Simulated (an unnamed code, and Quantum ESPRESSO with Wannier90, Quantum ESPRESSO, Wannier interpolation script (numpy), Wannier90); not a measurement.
# FeNi3 in the unnamed code and in Quantum ESPRESSO with Wannier90

The same cell of FeNi3 goes through two programs. Which numbers are robust?

Calculated with the unnamed code, and Quantum ESPRESSO with Wannier90; PBE, plane waves, spinors with spin–orbit coupling; Wannier interpolation.

## (1) Set-up

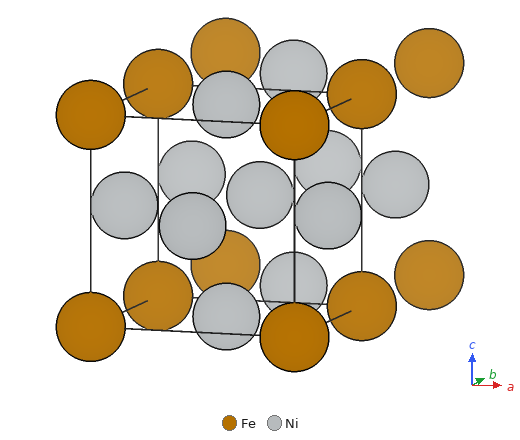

Start, viewed slightly off an axis; iron orange, nickel light grey. 1×2×1 cells are drawn. Some periodic images of atoms are drawn too.

The cell is taken from the Crystallography Open Database. 

## (2) Self-consistent run, the unnamed code

Anomalous and spin Hall currents need spin–orbit coupling here, so the states are spinors from the start. The run fixes the density and the energy scale for the windows of the Wannier step. With the coupling on, the direction of the moments lowers the symmetry and decides which components may be finite. A path through the zone is solved too, as a test for the model.

Starting order: parallel moments, majority spin along (0.71, 0.71, 0.00).

Contents of input.yaml:

```yaml
crystal:
  lattice:
    - [3.545, 0.0, 0.0]
    - [0.0, 3.545, 0.0]
    - [0.0, 0.0, 3.545]
  atoms:
    - { symbol: Fe, position: [0.0, 0.0, 0.0], spin: 2.8, spin_axis: [0.70710678, 0.70710678, 0.0] }
    - { symbol: Ni, position: [0.0, 0.5, 0.5], spin: 0.8, spin_axis: [0.70710678, 0.70710678, 0.0] }
    - { symbol: Ni, position: [0.5, 0.0, 0.5], spin: 0.8, spin_axis: [0.70710678, 0.70710678, 0.0] }
    - { symbol: Ni, position: [0.5, 0.5, 0.0], spin: 0.8, spin_axis: [0.70710678, 0.70710678, 0.0] }
kpoints:
  mp_grid: { grid: [6, 6, 6] }
  band_path:
    path:
      - [0.0, 0.0, 0.0]
      - [0.0, 0.5, 0.0]
      - [0.5, 0.5, 0.0]
      - [0.0, 0.0, 0.0]
      - [0.5, 0.5, 0.5]
      - [0.0, 0.5, 0.0]
    npoints: 15
scf:
  occupations: { method: fermi_dirac, width: 0.05 }
  n_extra_bands: 36
  max_iter: 120
hamiltonian:
  xc: pbe
  pseudopotentials: { kind: nc_fr }
magnetization:
  noncollinear: true
  spin_orbit: true
basis:
  ecutwfc: 1070.0
output:
  write_bands: true
  eigenvalues: true
checkpoint:
  write: ck
```

Started as:

```bash
> dft run input.yaml --threads 8 --pin off --max-ram 16384MiB --backend cpu --events-out ev --progress --plain --runs-dir out
```

Numbers of over 12 decimals in the logs are rounded to 6 here.

The log of the run:

```text
Warning: basis.ecutwfc = 1070 eV is below the records' recommended 1333.357926 eV, and the density's cutoff is lower with it unless basis.ecutrho_ratio is high enough to keep the records' density cutoff: compare with a run at a higher cutoff
scf.n_extra_bands = 36 over 70 filled bands (N_el = 70.0): the run solves 106 bands
Engine: dft, aarch64-unknown-linux-gnu
Pseudopotentials: kind: nc_fr
[...]
k-point 0: bands = [... 66 lower, 18.8877, 18.9162, 18.9431, 19.6922, 19.6936, 19.9327, 19.9529, 19.9724, ... 32 higher]
  k-point 1: bands = [... 66 lower, 18.2503, 18.5042, 18.9191, 19.1481, 19.2228, 19.3917, 19.3934, 19.5949, ... 32 higher]
  k-point 2: bands = [... 66 lower, 17.7783, 17.8934, 18.0325, 18.2279, 18.8630, 18.8656, 18.9187, 19.4002, ... 32 higher]
  k-point 51: bands = [... 66 lower, 17.9998, 18.0015, 18.0131, 18.0134, 18.0134, 18.1507, 18.6786, 18.7000, ... 32 higher]
[key lines of the parts left out:]
SCF converged after 17 iterations
Magnetization: |M| = 4.9353 μB,  M = (+3.4898, +3.4898, -0.0000) μB
Free energy (F): -17105.871970 eV
Fermi energy:    18.602319 eV
```

The job ended after 2.2 min (8 threads of Arm Neoverse N1, shared host; peak memory 2.5 GiB; 17 min of CPU time).

Read from the output:

- Fermi energy: 18.60 eV
- magnetization: 4.935 μB

The run ends ferromagnetic, in the typed pattern.

The cutoff lies under the one recommended for these potentials, to save time; total energies need not be converged at it.

## (3) The Wannier set

The dense sums are done on a tight-binding model made from this coarse mesh. The frozen window covers the Fermi energy, where the model has to be best; the outer window reaches high to give the trial orbitals states to project on.

Trial orbitals: Fe 4s, Fe 4p, Fe 3d, Ni 4s, Ni 4p and Ni 3d (72 spinor functions). The windows are counted from the Fermi energy of the run before: outer to 48.0 eV above it, frozen to 3.0 eV.

input.yaml, the sections that differ from step 2:

```yaml
kpoints:
  mp_grid: { grid: [6, 6, 6] }
checkpoint:
  read: ck
  post_process_only: true
output:
  wannier:
    kmesh: [4, 4, 4]
    projections:
      - { species: Fe, l: s, shell: 4 }
      - { species: Fe, l: p, shell: 4 }
      - { species: Fe, l: d, shell: 3 }
      - { species: Ni, l: s, shell: 4 }
      - { species: Ni, l: p, shell: 4 }
      - { species: Ni, l: d, shell: 3 }
    seedname: w
    disentanglement:
      window: [9.29, 66.6]
      frozen_window: [9.29, 21.6]
      conv_tol: 1.0e-07
      mix: 1.0
    minimise: true
    conv_tol: 1.0e-05
    max_iter: 1500
    write_tb: true
    ahc: { kmesh: [12, 12, 12], sigma_tolerance_s_per_cm: 50.0 }
# crystal, scf, hamiltonian, magnetization, basis: as in step 2
```

The log of the run:

```text
[...]
Fe: the file doesn't list 4p, so it is added from the neutral free atom
Ni: the file doesn't list 4p, so it is added from the neutral free atom
[...]
Crystal: 4 atoms, lattice volume = 44.550 Å³
Basis set: ecut = 1070 eV, 3575 PW (Γ)
Bands: 106, of which v1, the nominal top of the filled ones, is band 70 counted from 1 (69 counted from 0)
Symmetry: 4 space group operations + 4 with time reversal
[...]
WARN: <dir> 13200 periodic images of 12190 elements of H(R) lie 4.88e-4 to 1.95e-3 Å beyond their element's nearest image, near the 9.77e-4 Å window within which an element is shared among its images; whether they share it moves the interpolated H(k) by 9.6e-2 eV (Frobenius norm, root mean square over the Brillouin zone); at the model's own mesh points H(k) does not change
[key lines of the parts left out:]
Magnetization: |M| = 4.9353 μB,  M = (+3.4898, +3.4898, +0.0000) μB
Free energy (F): -17105.871970 eV
Fermi energy:    18.602319 eV
```

It took 8.2 min on 8 threads; peak memory 4.5 GiB.

This step gave:

```yaml
gauge_invariant_spread: 38.96 Å²
total_spread: 49.71 Å²
line_searches_of_the_spread: 59
subspace_iterations: 46
mean_miss_of_frozen_states_between_mesh_points: 0.007213 eV
```

The run warns that some states missed the solver's threshold; the test on the path below shows whether that reached the model.

## (4) Berry-phase sums

The Berry curvature peaks sharply where spin–orbit coupling splits states near the Fermi energy, so the sum is repeated on finer meshes, and a temperature smooths the occupation step.

A script picks the subspace from the projections, lowers the spread by a short descent, and takes spin and orbital operators from the orthonormalised projections. Pairs of states closer than 0.02 eV are damped in the spin and orbital sums (the key broadening serves the optics alone). Meshes are rounded to multiples of the Wannier mesh, and the results are averaged over the point group, which imposes its zeros and equalities. The tops of the windows are set anew from the energies on the Wannier mesh. Vectors are given as (σ_yz, σ_zx, σ_xy). The axis is that of the majority spin, which the programs print as a positive magnetization (up less down electrons); the magnetic moment of electrons points against their spin, so papers that count along it give the other sign.

Contents of berry.in:

```
seed = w
model = projections
fermi_energy = 18.60232
temperature = 300
threads = 8
electrons = 38
moments = 2.008 2.008 -0.000  0.499 0.499 0.000  0.499 0.499 0.000  0.499 0.499 -0.000
meshes = 16 16 16  32 32 32  52 52 52
reduce_mesh = true
outer_window = 9.29 66.21
frozen_window = 9.29 21.60
subspace_iterations = 15
spread_steps = 150
start = atomic
broadening = 0.2
plane = -0.5 -0.0 -0.5  1 0 0  0 0 1
plane_points = 61
node_window = 0.2
node_mesh = 10
tight_binding_limit = true
bands_file = bands.tsv
path = 0 0 0  0 0.5 0  0.5 0.5 0  0 0 0  0.5 0.5 0.5  0 0.5 0
check_window = 1.5
```

Started as:

```bash
> python berry.py berry.in
```

The log of the run:

```text
Wannier interpolation of Berry-phase quantities

 bands 168, functions 72, k-points 64 (4 4 4), neighbours 6
 states in the outer window: 113 to 135; frozen: 44 to 48
 subspace: Omega_I = 39.0153 A^2 after 15 iterations; least singular value of the projections 7.59e-02; spread descent 17 steps; share on the trial orbitals 0.9904
 total spread 63.7628 A^2
   n      centre (A)                     spread (A^2)
   1    0.0000    0.0000    0.0000     1.3843
   2    0.0000    0.0000    0.0000     1.3843
   3    0.0000    0.0000    0.0000     1.5633
   4    0.0000    0.0000    0.0000     1.5633
   5    0.0000    0.0000    0.0000     1.5633
   6    0.0000    0.0000    0.0000     1.5633
[...]
sums are averaged over 8 operations of the point group (4 with time reversal)
 Fermi level of the model for 38 electrons at 300 K: 18.6120 eV (+10 meV from the typed one)

 bands on the path within 1.5 eV of the Fermi level: miss against the run's own, r.m.s. 6.2 meV, largest 50 meV (2680 levels)
 model ready after 54 s

 anomalous Hall conductivity at the Fermi level (S/cm)
   mesh            T = 0: yz          zx          xy    |  T: yz          zx          xy       seconds   points summed
   16   16   16         13.3        13.3         0.0  |        33.4        33.4         0.0      15.3      4096
   32   32   32        -99.9       -99.9         0.0  |       207.4       207.4         0.0      26.9      6720
   52   52   52        152.4       152.4         0.0  |       159.2       159.2         0.0      82.7     21952
 mesh 16 16 16: spin Hall z:xy x:yz y:zx    1413.8     773.1     646.6; orbital    1373.3    1331.3    1306.2; Nernst  -0.183  -0.183   0.000
 mesh 32 32 32: spin Hall z:xy x:yz y:zx    2023.0     960.6     984.9; orbital    1365.3    1301.5    1298.9; Nernst  -1.375  -1.375   0.000
 mesh 52 52 52: spin Hall z:xy x:yz y:zx    1628.8     817.8     845.5; orbital    1353.5    1294.7    1303.9; Nernst  -0.341  -0.341   0.000
 without the off-diagonal position elements, mesh 32 32 32, at T:       210.2       210.2         0.0
 largest part removed by the averaging on the shifted mesh 16 16 16 (noise of model and mesh): ahc 1, shc 289, ohc 52

 at the Fermi level, T = 300 K: states below 38.000, density of states 3.407 /eV a cell
 anomalous Nernst conductivity yz zx xy (A/(m K)):    -0.341    -0.341     0.000
 plasma energies xx yy zz (eV):    5.608    5.608    5.622
 spin moment of the model (muB):    3.505    3.505    0.000
 orbital moment about the atoms (muB):   0.1385   0.1385   0.0000
 spin Hall conductivity ((hbar/e) S/cm); rows current, columns field
   x         0.0        0.0      609.4
             0.0        0.0      817.8
          -621.7     -845.5        0.0
   y         0.0        0.0     -817.8
             0.0        0.0     -609.4
           845.5      621.7        0.0
   z        16.5     1628.8        0.0
         -1628.8      -16.5        0.0
             0.0        0.0        0.0
 orbital (atom-centred) Hall conductivity ((hbar/e) S/cm); rows current, columns field
   x         0.0        0.0        1.6
             0.0        0.0     1294.7
           -46.8    -1303.9        0.0
   y         0.0        0.0    -1294.7
             0.0        0.0       -1.6
          1303.9       46.8        0.0
   z       -20.6     1353.5        0.0
         -1353.5       20.6        0.0
             0.0        0.0        0.0
[...]
curvature map on 61 x 61 points: largest |Omega| x y z (A^2)     1182.9       99.3      791.9

 touching points of neighbouring bands within 0.2 eV: 24 found (73 s; the search isn't exhaustive)
    k (fractional)              lower band  E-EF (eV)  Chern number
   0.0248  -0.0248  -0.0795       35       0.095 line or unresolved
   0.0170   0.1125   0.0000       35      -0.032       -1
   0.1125   0.0170   0.0000       35      -0.032       -1
  -0.4852  -0.4852   0.5000       41       0.088       +1
   0.0153  -0.0153   0.0950       35       0.042 line or unresolved
   0.0736  -0.0736   0.0379       35      -0.007 line or unresolved
  -0.0736   0.0736   0.0379       35      -0.007 line or unresolved
  -0.0710  -0.0710  -0.5000       39       0.005 line or unresolved
  -0.4025  -0.4022   0.4482       38       0.082 line or unresolved
  -0.4289  -0.5000   0.2366       38      -0.071 line or unresolved
  -0.5000  -0.4289   0.2366       38      -0.071 line or unresolved
  -0.5000  -0.4289  -0.2366       38      -0.071 line or unresolved
  -0.4289  -0.5000  -0.2366       38      -0.071 line or unresolved
  -0.3922  -0.5000   0.0000       38      -0.091 line or unresolved
  -0.5000  -0.3922   0.0000       38      -0.091 line or unresolved
   0.4977   0.4977   0.3980       38      -0.107 line or unresolved
   0.3864  -0.4991   0.4985       38      -0.050 line or unresolved
  -0.4991   0.3864   0.4985       38      -0.050 line or unresolved
   0.5000   0.4289  -0.2366       38      -0.071 line or unresolved
   0.4289   0.5000  -0.2366       38      -0.071 line or unresolved
   0.0268  -0.0268  -0.4532       39      -0.023 line or unresolved
  -0.0268   0.0268  -0.4532       39      -0.023 line or unresolved
  -0.4973   0.3756   0.4963       38      -0.004       -1
   0.3756  -0.4973   0.4963       38      -0.004       -1

 done after 309 s
```

Elapsed: 5.2 min, on 8 threads; peak memory 0.96 GiB.

The model follows the run's bands within 1.5 eV of the Fermi energy to 6.2 meV r.m.s. and 50 meV at worst, inside the 50 and 400 meV that were set as limits.

On the meshes from coarse to fine the Hall conductivity along the spin axis at 300 K reads 47, 293 and 225 S/cm. The last step changes it by about 30 %, so the sum is not converged.

T = 300 K, mesh [52, 52, 52]. Table of anomalous Hall conductivity, yz = zx by shift of the Fermi energy, zero at the neutral filling:

| shift of the Fermi energy (eV) | anomalous Hall conductivity, yz = zx (S/cm) |
| --- | --- |
| -1.4 | -310 |
| -1.2 | -499 |
| -1.0 | -2168 |
| -0.8 | -412 |
| -0.6 | -525 |
| -0.4 | -202 |
| -0.2 | -120 |
| 0.0 | 159 |
| 0.2 | 551 |
| 0.4 | -316 |
| 0.6 | 367 |
| 0.8 | 500 |
| 1.0 | 23.8 |
| 1.2 | 246 |
| 1.4 | 110 |

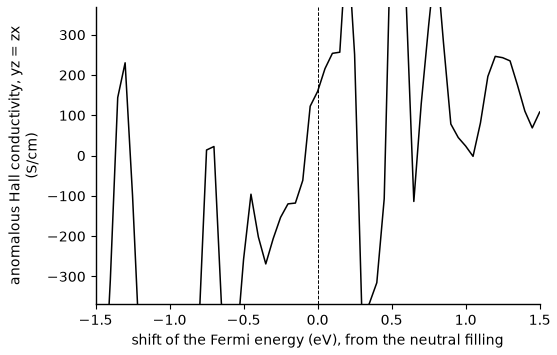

Anomalous Hall conductivity, yz = zx against shift of the Fermi energy.

## (5) The state with spin–orbit coupling, Quantum ESPRESSO

The second program starts from the same cell and the same pattern of moments (typed as fractions of the valence charge, somewhat larger).

Starting order: parallel moments, majority spin along (0.71, 0.71, 0.00).

Contents of scf.in:

```
&control
  calculation = 'scf', prefix = 'w', outdir = './tmp', pseudo_dir = './pseudo'
/
&system
  ibrav = 0, nat = 4, ntyp = 2
  ecutwfc = 83
  occupations = 'smearing', smearing = 'fd', degauss = 0.003675
  nbnd = 107
  noncolin = .true., lspinorb = .true.
  starting_magnetization(1) = 0.263, angle1(1) = 90.0000, angle2(1) = 45.0000
  starting_magnetization(2) = 0.067, angle1(2) = 90.0000, angle2(2) = 45.0000
/
&electrons
  conv_thr = 1e-09, mixing_beta = 0.4, mixing_mode = 'plain', electron_maxstep = 100
/
CELL_PARAMETERS angstrom
 3.54500000 0.00000000 0.00000000
 0.00000000 3.54500000 0.00000000
 0.00000000 0.00000000 3.54500000
ATOMIC_SPECIES
 Fe 1.0 Fe.upf
 Ni 1.0 Ni.upf
ATOMIC_POSITIONS crystal
 Fe 0.00000000 0.00000000 0.00000000
 Ni 0.00000000 0.50000000 0.50000000
 Ni 0.50000000 0.00000000 0.50000000
 Ni 0.50000000 0.50000000 0.00000000
K_POINTS automatic
 6 6 6 0 0 0
```

Started as:

```bash
> OMP_NUM_THREADS=1 mpirun -n 8 pw.x -nk 8 -in scf.in > scf.out
```

The log of the run:

```text
[excerpt: banner, timings and solver notes left out]
Program PWSCF v.7.5 starts
     bravais-lattice index     =            0
     lattice parameter (alat)  =       6.6991  a.u.
     unit-cell volume          =     300.6390 (a.u.)^3
     number of atoms/cell      =            4
     number of atomic types    =            2
     number of electrons       =        70.00
     number of Kohn-Sham states=          107
[...]
Called by *egterg:
     Called by h_psi:
     General routines
     Parallel routines
=------------------------------------------------------------------------------=
   JOB DONE.
=------------------------------------------------------------------------------=
=------------------------------------------------------------------------------=
   JOB DONE.
=------------------------------------------------------------------------------=
[key lines of the parts left out:]
total magnetization       =     3.49     3.49    -0.00 Bohr mag/cell
!    total energy              =   -1257.27693110 Ry
the Fermi energy is    18.6023 ev
convergence has been achieved in  14 iterations
```

Hardware: 8 MPI ranks.

This step gave:

* Fermi energy: 18.60 eV
* magnetization: 3.49, 3.49, 0 μB
* absolute magnetization: 5.49 μB

The run ends ferromagnetic, in the typed pattern.

## (6) States on the Wannier mesh

This interface needs every point of a uniform mesh, without symmetry, and many empty states for the outer window.

Contents of nscf.in:

```
&control
  calculation = 'nscf', prefix = 'w', outdir = './tmp', pseudo_dir = './pseudo', verbosity = 'low'
/
&system
  ibrav = 0, nat = 4, ntyp = 2
  ecutwfc = 83
  occupations = 'smearing', smearing = 'fd', degauss = 0.003675
  nbnd = 178
  noncolin = .true., lspinorb = .true.
  starting_magnetization(1) = 0.263, angle1(1) = 90.0000, angle2(1) = 45.0000
  starting_magnetization(2) = 0.067, angle1(2) = 90.0000, angle2(2) = 45.0000
  nosym = .true., noinv = .true.
/
&electrons
  conv_thr = 1e-09, mixing_beta = 0.4, mixing_mode = 'plain', electron_maxstep = 100, diago_full_acc = .true.
/
CELL_PARAMETERS angstrom
 3.54500000 0.00000000 0.00000000
 0.00000000 3.54500000 0.00000000
 0.00000000 0.00000000 3.54500000
ATOMIC_SPECIES
 Fe 1.0 Fe.upf
 Ni 1.0 Ni.upf
ATOMIC_POSITIONS crystal
 Fe 0.00000000 0.00000000 0.00000000
 Ni 0.00000000 0.50000000 0.50000000
 Ni 0.50000000 0.00000000 0.50000000
 Ni 0.50000000 0.50000000 0.00000000
K_POINTS crystal
64
 0.0000000000 0.0000000000 0.0000000000 0.01562500
 0.0000000000 0.0000000000 0.2500000000 0.01562500
 0.0000000000 0.0000000000 0.5000000000 0.01562500
 ... (the rest of the uniform mesh)
```

Started as:

```bash
> OMP_NUM_THREADS=1 mpirun -n 8 pw.x -nk 8 -in nscf.in > nscf.out
```

The log of the run:

```text
[excerpt: banner, timings and solver notes left out]
[banner, memory and clock lines left out]
     bravais-lattice index     =            0
     lattice parameter (alat)  =       6.6991  a.u.
     unit-cell volume          =     300.6390 (a.u.)^3
     number of atoms/cell      =            4
     number of atomic types    =            2
     number of electrons       =        70.00
     number of Kohn-Sham states=          178
     kinetic-energy cutoff     =      83.0000  Ry
     charge density cutoff     =     332.0000  Ry
[...]
61.0120  61.0125  61.6058  62.0595  64.7659  64.7723  64.8415  65.0190
    65.3964  65.4222  65.6551  65.7106  66.3147  66.6547  66.7305  66.7458
    66.8894  66.9289  68.8536  68.8573  69.1101  69.1165  69.2229  69.2245
    70.1336  70.2016  70.4074  70.4808  73.0043  73.0399  73.0400  73.2144
    73.2154  73.3658
     the Fermi energy is    18.6046 ev
     (compare with:    18.6023 eV, computed in scf)
     XML data file, pseudopotentials, collected wavefunctions
```

## (7) Overlaps, projections and spin matrices

Overlaps between neighbouring points give spreads and the position operator; the spin matrices serve the spin current.

Contents of pw2wan.in:

```
&inputpp
  outdir = './tmp', prefix = 'w', seedname = 'w'
  write_mmn = .true., write_amn = .true., write_spn = .true., spn_formatted = .true.
/
```

Started as:

```bash
> OMP_NUM_THREADS=1 mpirun -n 8 pw2wannier90.x -in pw2wan.in > pw2wannier90.out
```

The log of the run:

```text
[excerpt: banner, timings and solver notes left out]
[banner, memory and clock lines left out]
     Reading nscf_save data
     ./tmp/w.save/
     IMPORTANT: XC functional enforced from input :
     Exchange-correlation= PBE
                           (   1   4   3   4   0   0   0)
     Any further DFT definition will be discarded
     Please, verify this is what you really want
     Reading collected, re-writing distributed wavefunctions
      Spin CASE ( non-collinear )
  Wannier mode is: standalone
  -----------------
  *** Reading nnkp
  -----------------
[...]
0.000000    0.000000    0.000000  1  1  1    1.000000
[... cut ...]
  *** Compute  A projections
  Number of local k points =       64
  AMN calculated
  ---------------
  *** Compute  M
  ---------------
  Number of local k points =       64
  MMN calculated
  ------------------
  *** Compute  Spin
  ------------------
  Number of local k points =       64
  SPIN calculated
  *** Orbital terms are not computed
  *** SHC terms are not computed
  ----------------
  *** Write bands
  ----------------
  *** Plot info is not printed
  *** Parity info is not printed
  ------------
  *** Stop pp
  ------------
     Internal routines:
     Internal routines:
```

[end of part 1 of 2]

[Logs and program files are shortened in this print: banners, set-up blocks, solver, clock and traceback lines can be left out without a mark of their own.]

[Logs are printed without paths, hosts, clocks, repeated set-up lines and the standing remarks that a program may print on its own settings, such as how far it seeks lower states.]

[Hosts, paths, dates, database ids (printed as entryN), source tags and the programs' standing remarks are cut or masked in the printed files.]

[Where a cell is said to come from a database of computed structures, the database is the Materials Project.]

[Lattice constants of own cells that a recipe calls measured were typed without a cited source.]
